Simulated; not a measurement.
CH$_{5}$FGeO: molecular dynamics (part 1 of 3)

- system: CH$_{5}$FGeO, SMILES [CH3][GeH]([OH])[F]
- method: RKS PBE-d3bj/def2-SVP

The geometry comes from this level: PBE0-D4/def2-TZVP. Figures and captions count atoms from 1; the log counts them from 0 in places.

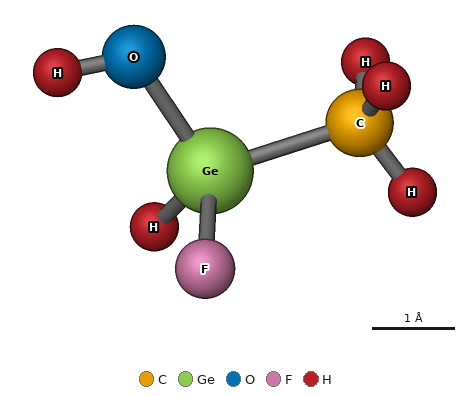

The structure as given in the input (ball-and-stick view, seen at a tilt). Sticks mark near contacts.

Results in brief

```tsv
quantity	value
outcome	finished
mean temperature over the second half	323 K
trajectory	50 steps, 50 fs
ensemble	nve
temperature in the input	700 K
time step	1 fs
potential energy (last step)	−62375.6964 eV
mean-field energy (last step)	−62375.5558 eV
dispersion energy (last step)	−0.1406 eV
SCF solution under orbital rotations (last step)	stable
largest force (length of the vector) (last step)	2.253 eV/Å
dipole moment (last step)	1.39 D
hardware	4 threads of Arm Neoverse V1, 23 GiB of memory available, shared host
wall time	43 s (CPU time 2.6 min)
peak memory	0.4 GiB
```

Remarks

So short a trajectory is not equilibrated.

The input
```yaml
crystal:
  periodic: [false, false, false]
  atoms:
    - {symbol: C, position_ang: [-0.669024, 0.976880, -0.584176]}
    - {symbol: Ge, position_ang: [0.088345, -0.643686, 0.121534]}
    - {symbol: O, position_ang: [1.270042, -0.170654, 1.345472]}
    - {symbol: F, position_ang: [0.974361, -1.438602, -1.153827]}
    - {symbol: H, position_ang: [0.138916, 1.624948, -0.924649]}
    - {symbol: H, position_ang: [-1.237932, 1.493478, 0.189691]}
    - {symbol: H, position_ang: [-1.327083, 0.751272, -1.423489]}
    - {symbol: H, position_ang: [-0.865545, -1.725143, 0.656808]}
    - {symbol: H, position_ang: [1.716522, -0.914693, 1.755536]}
basis:
  gaussian: {orbitals: def2-SVP}
hamiltonian: {xc: {name: PBE}, dispersion: d3bj}
md: {timestep: 1 fs, n_steps: 50, ensemble: nve, temperature: 700, initial_velocities: maxwell_boltzmann, seed: 506}
```

Run as:
```bash
dft run in.yaml --threads 4 --pin off --events-out ev --progress --plain --max-ram 10444MiB
```

Log
```
Functional definition: PBE
  name "PBE"
  cite "Perdew, Burke & Ernzerhof, Phys. Rev. Lett. 77, 3865 (1996) doi:10.1103/PhysRevLett.77.3865"
  parent pbe
  parameter kappa = 0.804
  parameter beta = 0.06672455060314922
  exchange = pbe_x(kappa = kappa, mu = beta*pi^2/3)
  correlation = pbe_c(beta = beta)
1090 factors; their error is unknown
mean field evaluation 1: about -62363.3266 eV, gradient 8.2e1 eV
mean field evaluation 2: about -62321.0158 eV, gradient 1.6e2 eV
mean field evaluation 4: about -62375.6298 eV, gradient 1.2e1 eV
mean field evaluation 8: about -62375.9085 eV, gradient 2.4e-1 eV
mean field evaluation 16: about -62375.8470 eV, gradient 4.8e-4 eV
mean field -62375.84695626 eV, -2292.2700957748 hartree, gradient 1.6e-5 eV, S^2 0.000000; 0 other end points of the search recorded, 0 dependent functions left out
the calculation of the forces begins
reference -62375.84698978 eV, -2292.2700970066 hartree; 30, 30 occupied and 69, 69 virtual orbitals, 1090 factors
md step     0: t =     0.00 fs  T =   700.0 K  F+E_penalty+E_count = -62375.98871470 eV  E_kin = 0.633374 eV  conserved = -62375.35534071 eV  (28 SCF iters)
these checks for a lower state are left out or cut short: starts, cluster_reference, orbital_swaps, neighbouring_geometries, increment
1090 factors; their error is unknown
mean field -62375.82560473 eV, -2292.2693111207 hartree, gradient 1.6e-5 eV, S^2 0.000000; 0 other end points of the search recorded, 0 dependent functions left out
the calculation of the forces begins
reference -62375.82563808 eV, -2292.2693123463 hartree; 30, 30 occupied and 69, 69 virtual orbitals, 1090 factors
md step     1: t =     1.00 fs  T =   677.4 K  F+E_penalty+E_count = -62375.96792830 eV  E_kin = 0.612882 eV  conserved = -62375.35504665 eV  (28 SCF iters, 3 dispersion substeps)
[... from here on the SCF iterations and repeated set-up lines of each step are left out, up to the last step ...]
md step     2: t =     2.00 fs  T =   604.5 K  F+E_penalty+E_count = -62375.89956148 eV  E_kin = 0.546967 eV  conserved = -62375.35259434 eV  (29 SCF iters, 3 dispersion substeps)
md step     3: t =     3.00 fs  T =   520.0 K  F+E_penalty+E_count = -62375.82043591 eV  E_kin = 0.470474 eV  conserved = -62375.34996204 eV  (29 SCF iters, 3 dispersion substeps)
md step     4: t =     4.00 fs  T =   464.3 K  F+E_penalty+E_count = -62375.76976603 eV  E_kin = 0.420129 eV  conserved = -62375.34963668 eV  (30 SCF iters, 3 dispersion substeps)
md step     5: t =     5.00 fs  T =   444.2 K  F+E_penalty+E_count = -62375.75344564 eV  E_kin = 0.401941 eV  conserved = -62375.35150492 eV  (29 SCF iters, 3 dispersion substeps)
md step     6: t =     6.00 fs  T =   431.4 K  F+E_penalty+E_count = -62375.74386645 eV  E_kin = 0.390372 eV  conserved = -62375.35349410 eV  (30 SCF iters, 3 dispersion substeps)
md step     7: t =     7.00 fs  T =   394.3 K  F+E_penalty+E_count = -62375.71041948 eV  E_kin = 0.356814 eV  conserved = -62375.35360593 eV  (30 SCF iters, 3 dispersion substeps)
md step     8: t =     8.00 fs  T =   330.7 K  F+E_penalty+E_count = -62375.65074018 eV  E_kin = 0.299218 eV  conserved = -62375.35152239 eV  (30 SCF iters, 3 dispersion substeps)
md step     9: t =     9.00 fs  T =   270.9 K  F+E_penalty+E_count = -62375.59473351 eV  E_kin = 0.245142 eV  conserved = -62375.34959152 eV  (30 SCF iters, 3 dispersion substeps)
md step    10: t =    10.00 fs  T =   244.1 K  F+E_penalty+E_count = -62375.57059734 eV  E_kin = 0.220870 eV  conserved = -62375.34972767 eV  (30 SCF iters, 3 dispersion substeps)
md step    11: t =    11.00 fs  T =   250.8 K  F+E_penalty+E_count = -62375.57759600 eV  E_kin = 0.226901 eV  conserved = -62375.35069499 eV  (30 SCF iters, 3 dispersion substeps)
md step    12: t =    12.00 fs  T =   276.5 K  F+E_penalty+E_count = -62375.60136936 eV  E_kin = 0.250166 eV  conserved = -62375.35120301 eV  (30 SCF iters, 3 dispersion substeps)
md step    13: t =    13.00 fs  T =   311.3 K  F+E_penalty+E_count = -62375.63318396 eV  E_kin = 0.281703 eV  conserved = -62375.35148067 eV  (30 SCF iters, 3 dispersion substeps)
md step    14: t =    14.00 fs  T =   349.7 K  F+E_penalty+E_count = -62375.66839206 eV  E_kin = 0.316419 eV  conserved = -62375.35197315 eV  (29 SCF iters, 3 dispersion substeps)
md step    15: t =    15.00 fs  T =   383.3 K  F+E_penalty+E_count = -62375.69962748 eV  E_kin = 0.346839 eV  conserved = -62375.35278857 eV  (29 SCF iters, 3 dispersion substeps)
md step    16: t =    16.00 fs  T =   400.1 K  F+E_penalty+E_count = -62375.71541289 eV  E_kin = 0.361993 eV  conserved = -62375.35341961 eV  (29 SCF iters, 3 dispersion substeps)
md step    17: t =    17.00 fs  T =   392.4 K  F+E_penalty+E_count = -62375.70808056 eV  E_kin = 0.355059 eV  conserved = -62375.35302171 eV  (29 SCF iters, 3 dispersion substeps)
md step    18: t =    18.00 fs  T =   368.8 K  F+E_penalty+E_count = -62375.68528953 eV  E_kin = 0.333697 eV  conserved = -62375.35159288 eV  (29 SCF iters, 3 dispersion substeps)
md step    19: t =    19.00 fs  T =   352.6 K  F+E_penalty+E_count = -62375.66926146 eV  E_kin = 0.319053 eV  conserved = -62375.35020831 eV  (29 SCF iters, 3 dispersion substeps)
md step    20: t =    20.00 fs  T =   365.4 K  F+E_penalty+E_count = -62375.68079048 eV  E_kin = 0.330597 eV  conserved = -62375.35019301 eV  (30 SCF iters, 3 dispersion substeps)
md step    21: t =    21.00 fs  T =   407.8 K  F+E_penalty+E_count = -62375.72064640 eV  E_kin = 0.368985 eV  conserved = -62375.35166146 eV  (30 SCF iters, 3 dispersion substeps)
md step    22: t =    22.00 fs  T =   457.9 K  F+E_penalty+E_count = -62375.76771259 eV  E_kin = 0.414361 eV  conserved = -62375.35335123 eV  (30 SCF iters, 3 dispersion substeps)
md step    23: t =    23.00 fs  T =   487.3 K  F+E_penalty+E_count = -62375.79533460 eV  E_kin = 0.440874 eV  conserved = -62375.35446012 eV  (30 SCF iters, 3 dispersion substeps)
md step    24: t =    24.00 fs  T =   475.6 K  F+E_penalty+E_count = -62375.78475641 eV  E_kin = 0.430342 eV  conserved = -62375.35441413 eV  (29 SCF iters, 3 dispersion substeps)
md step    25: t =    25.00 fs  T =   423.7 K  F+E_penalty+E_count = -62375.73604824 eV  E_kin = 0.383414 eV  conserved = -62375.35263399 eV  (29 SCF iters, 3 dispersion substeps)
md step    26: t =    26.00 fs  T =   359.7 K  F+E_penalty+E_count = -62375.67572843 eV  E_kin = 0.325457 eV  conserved = -62375.35027178 eV  (30 SCF iters, 3 dispersion substeps)
md step    27: t =    27.00 fs  T =   319.5 K  F+E_penalty+E_count = -62375.63871226 eV  E_kin = 0.289109 eV  conserved = -62375.34960365 eV  (30 SCF iters, 3 dispersion substeps)
md step    28: t =    28.00 fs  T =   314.9 K  F+E_penalty+E_count = -62375.63564639 eV  E_kin = 0.284924 eV  conserved = -62375.35072217 eV  (29 SCF iters, 3 dispersion substeps)
md step    29: t =    29.00 fs  T =   330.3 K  F+E_penalty+E_count = -62375.65069081 eV  E_kin = 0.298865 eV  conserved = -62375.35182544 eV  (29 SCF iters, 3 dispersion substeps)
md step    30: t =    30.00 fs  T =   347.6 K  F+E_penalty+E_count = -62375.66672161 eV  E_kin = 0.314486 eV  conserved = -62375.35223585 eV  (28 SCF iters, 3 dispersion substeps)
md step    31: t =    31.00 fs  T =   357.9 K  F+E_penalty+E_count = -62375.67648560 eV  E_kin = 0.323850 eV  conserved = -62375.35263522 eV  (28 SCF iters, 3 dispersion substeps)
md step    32: t =    32.00 fs  T =   354.7 K  F+E_penalty+E_count = -62375.67417253 eV  E_kin = 0.320922 eV  conserved = -62375.35325012 eV  (28 SCF iters, 3 dispersion substeps)
md step    33: t =    33.00 fs  T =   330.4 K  F+E_penalty+E_count = -62375.65228623 eV  E_kin = 0.298980 eV  conserved = -62375.35330609 eV  (29 SCF iters, 3 dispersion substeps)
md step    34: t =    34.00 fs  T =   287.8 K  F+E_penalty+E_count = -62375.61246064 eV  E_kin = 0.260368 eV  conserved = -62375.35209222 eV  (30 SCF iters, 3 dispersion substeps)
md step    35: t =    35.00 fs  T =   248.1 K  F+E_penalty+E_count = -62375.57476675 eV  E_kin = 0.224503 eV  conserved = -62375.35026391 eV  (30 SCF iters, 3 dispersion substeps)
md step    36: t =    36.00 fs  T =   239.3 K  F+E_penalty+E_count = -62375.56639500 eV  E_kin = 0.216558 eV  conserved = -62375.34983717 eV  (29 SCF iters, 3 dispersion substeps)
md step    37: t =    37.00 fs  T =   268.2 K  F+E_penalty+E_count = -62375.59385389 eV  E_kin = 0.242666 eV  conserved = -62375.35118746 eV  (29 SCF iters, 3 dispersion substeps)
md step    38: t =    38.00 fs  T =   315.0 K  F+E_penalty+E_count = -62375.63773746 eV  E_kin = 0.285058 eV  conserved = -62375.35267971 eV  (29 SCF iters, 3 dispersion substeps)
md step    39: t =    39.00 fs  T =   354.7 K  F+E_penalty+E_count = -62375.67442988 eV  E_kin = 0.320974 eV  conserved = -62375.35345545 eV  (29 SCF iters, 3 dispersion substeps)
md step    40: t =    40.00 fs  T =   370.7 K  F+E_penalty+E_count = -62375.68920124 eV  E_kin = 0.335410 eV  conserved = -62375.35379093 eV  (29 SCF iters, 3 dispersion substeps)
md step    41: t =    41.00 fs  T =   354.4 K  F+E_penalty+E_count = -62375.67435349 eV  E_kin = 0.320690 eV  conserved = -62375.35366394 eV  (29 SCF iters, 3 dispersion substeps)
md step    42: t =    42.00 fs  T =   308.1 K  F+E_penalty+E_count = -62375.63115455 eV  E_kin = 0.278796 eV  conserved = -62375.35235839 eV  (29 SCF iters, 3 dispersion substeps)
md step    43: t =    43.00 fs  T =   254.3 K  F+E_penalty+E_count = -62375.58002162 eV  E_kin = 0.230069 eV  conserved = -62375.34995301 eV  (29 SCF iters, 3 dispersion substeps)
md step    44: t =    44.00 fs  T =   229.9 K  F+E_penalty+E_count = -62375.55673547 eV  E_kin = 0.207976 eV  conserved = -62375.34875911 eV  (29 SCF iters, 3 dispersion substeps)
md step    45: t =    45.00 fs  T =   252.4 K  F+E_penalty+E_count = -62375.57864874 eV  E_kin = 0.228348 eV  conserved = -62375.35030039 eV  (30 SCF iters, 3 dispersion substeps)
md step    46: t =    46.00 fs  T =   300.5 K  F+E_penalty+E_count = -62375.62420652 eV  E_kin = 0.271864 eV  conserved = -62375.35234268 eV  (29 SCF iters, 3 dispersion substeps)
md step    47: t =    47.00 fs  T =   343.0 K  F+E_penalty+E_count = -62375.66321988 eV  E_kin = 0.310378 eV  conserved = -62375.35284173 eV  (29 SCF iters, 3 dispersion substeps)
md step    48: t =    48.00 fs  T =   369.3 K  F+E_penalty+E_count = -62375.68677951 eV  E_kin = 0.334146 eV  conserved = -62375.35263387 eV  (29 SCF iters, 3 dispersion substeps)
md step    49: t =    49.00 fs  T =   381.5 K  F+E_penalty+E_count = -62375.69805583 eV  E_kin = 0.345201 eV  conserved = -62375.35285470 eV  (30 SCF iters, 3 dispersion substeps)
these checks for a lower state are left out or cut short: starts, cluster_reference, orbital_swaps, neighbouring_geometries, increment
1090 factors; their error is unknown
mean field -62375.55572913 eV, -2292.2593933755 hartree, gradient 1.5e-5 eV, S^2 0.000000; 0 other end points of the search recorded, 0 dependent functions left out
the calculation of the forces begins
reference -62375.55576257 eV, -2292.2593946042 hartree; 30, 30 occupied and 69, 69 virtual orbitals, 1090 factors
1090 factors; their error is unknown
mean field evaluation 416: about -62373.3755 eV, gradient 3.2e1 eV
mean field -62375.55572913 eV, -2292.2593933755 hartree, gradient 1.5e-5 eV, S^2 0.000000; 1 other end points of the search recorded, 0 dependent functions left out
the calculation of the forces begins
reference -62375.55576257 eV, -2292.2593946042 hartree; 30, 30 occupied and 69, 69 virtual orbitals, 1090 factors
md step    50: t =    50.00 fs  T =   379.6 K  F+E_penalty+E_count = -62375.69636861 eV  E_kin = 0.343469 eV  conserved = -62375.35289991 eV  (29 SCF iters, 3 dispersion substeps)
```

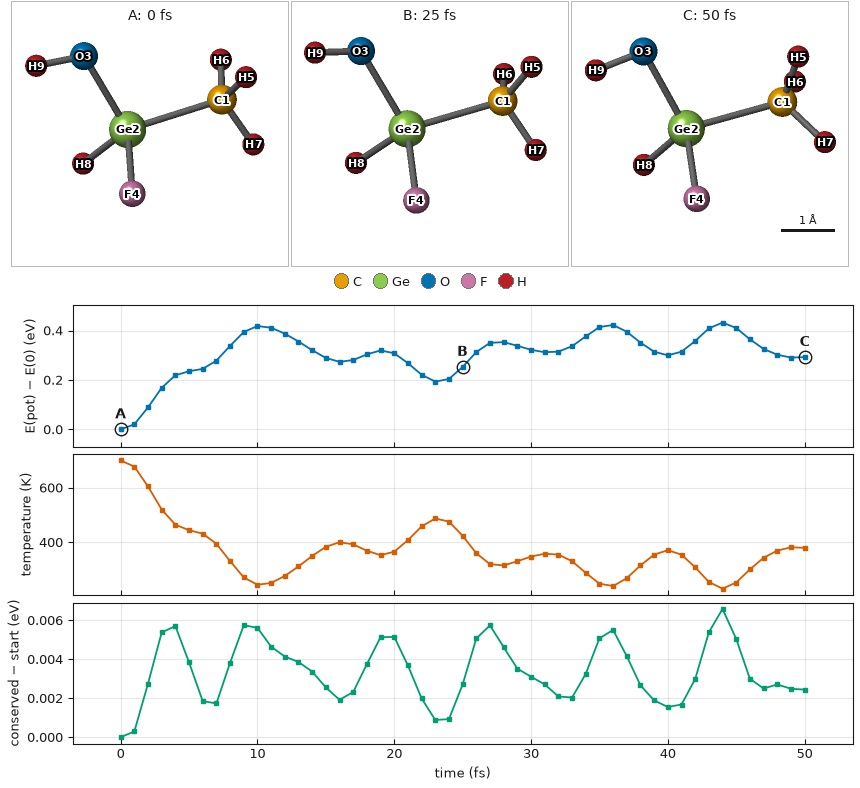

Frames of the molecular dynamics (ball-and-stick, seen at a tilt) above the curves, on which the letters mark them. The trajectory kept here has 51 frames over 50 fs. The temperature starts at 700 K, ranges from 230 to 700 K and averages 323 K over the second half. The potential energy ends 0.292 eV above its first value. The conserved quantity stays within 0.0066 eV. After an unweighted best fit of the last frame on the first, the root-mean-square displacement is 0.28 Å.

```
Total energy: -62375.69640205 eV, -2292.2645630098 hartree
Atom 0 at    -0.688302     0.945053    -0.619306 Å, force     0.921843     1.824771    -0.946578 eV/Å
Atom 1 at     0.136316    -0.649268     0.136565 Å, force    -1.343615     1.069793    -1.040121 eV/Å
Atom 2 at     1.219474    -0.109932     1.432021 Å, force     0.621191    -0.824626     0.074483 eV/Å
Atom 3 at     0.847998    -1.456702    -1.244572 Å, force     0.740696    -0.114254    -0.176350 eV/Å
Atom 4 at     0.074163     1.800993    -0.511045 Å, force    -0.608408    -0.857937     0.118672 eV/Å
Atom 5 at    -1.617581     1.358713    -0.180967 Å, force    -0.038132    -0.404428     0.288328 eV/Å
Atom 6 at    -0.846131     0.941489    -1.743451 Å, force     0.082604    -0.566425     0.787581 eV/Å
Atom 7 at    -0.784224    -1.732208     0.606354 Å, force    -0.575511    -0.712837     0.568368 eV/Å
Atom 8 at     1.556147    -0.980299     1.755188 Å, force     0.199331     0.585944     0.325618 eV/Å
Dipole moment:    -0.169801     0.014074     0.233424 e Å
```

Trajectory as extended XYZ (Å, eV, eV/Å), 49 of the 51 frames kept, from step=0 to step=50
```
9
Properties=species:S:1:pos:R:3:forces:R:3 step=0 time_fs=0.0 energy=-62375.98871 temperature=700.0
C    -0.6690    0.9769   -0.5842    0.0917  -0.2338   0.1390
Ge    0.0883   -0.6437    0.1215   -0.3489  -0.0114   0.0745
O     1.2700   -0.1707    1.3455    0.0412   0.8129   0.0877
F     0.9744   -1.4386   -1.1538    0.3136  -0.2862  -0.4697
H     0.1389    1.6249   -0.9246    0.4182   0.3320  -0.1714
H    -1.2379    1.4935    0.1897   -0.2941   0.2692   0.3921
H    -1.3271    0.7513   -1.4235   -0.3353  -0.1205  -0.4289
H    -0.8655   -1.7251    0.6568   -0.1995  -0.1660   0.0862
H     1.7165   -0.9147    1.7555    0.3132  -0.5962   0.2904
9
Properties=species:S:1:pos:R:3:forces:R:3 step=1 time_fs=1.0 energy=-62375.96793 temperature=677.4
C    -0.6697    0.9744   -0.5843   -0.2931  -0.1921   0.4332
Ge    0.0896   -0.6431    0.1238    0.0761   0.4361  -0.4673
O     1.2674   -0.1654    1.3501    0.1600   0.4801   0.2054
F     0.9722   -1.4424   -1.1637    0.2321  -0.1879  -0.2618
H     0.1473    1.6059   -0.9240    0.4453   0.5111  -0.1331
H    -1.2508    1.4768    0.2192    0.0335   0.0347  -0.2464
H    -1.3035    0.7276   -1.4456   -0.2937   0.0000  -0.1540
H    -0.8786   -1.6773    0.6105   -0.6026  -0.7200   0.3973
H     1.7069   -0.9311    1.7402    0.2424  -0.3619   0.2267
9
Properties=species:S:1:pos:R:3:forces:R:3 step=2 time_fs=2.0 energy=-62375.89956 temperature=604.5
C    -0.6706    0.9718   -0.5841   -0.4983  -0.0937   0.4759
Ge    0.0910   -0.6424    0.1261    0.4570   0.7807  -0.9284
O     1.2648   -0.1599    1.3549    0.3871  -0.0759   0.4080
F     0.9702   -1.4463   -1.1736    0.1505  -0.0910  -0.0540
H     0.1600    1.5917   -0.9247    0.2871   0.5379  -0.0290
H    -1.2633    1.4605    0.2463    0.3033  -0.1290  -0.7890
H    -1.2828    0.7039   -1.4692   -0.1882   0.1483   0.2068
H    -0.8974   -1.6363    0.5680   -0.9542  -1.1710   0.6377
H     1.6995   -0.9509    1.7271    0.0558   0.0937   0.0719
```
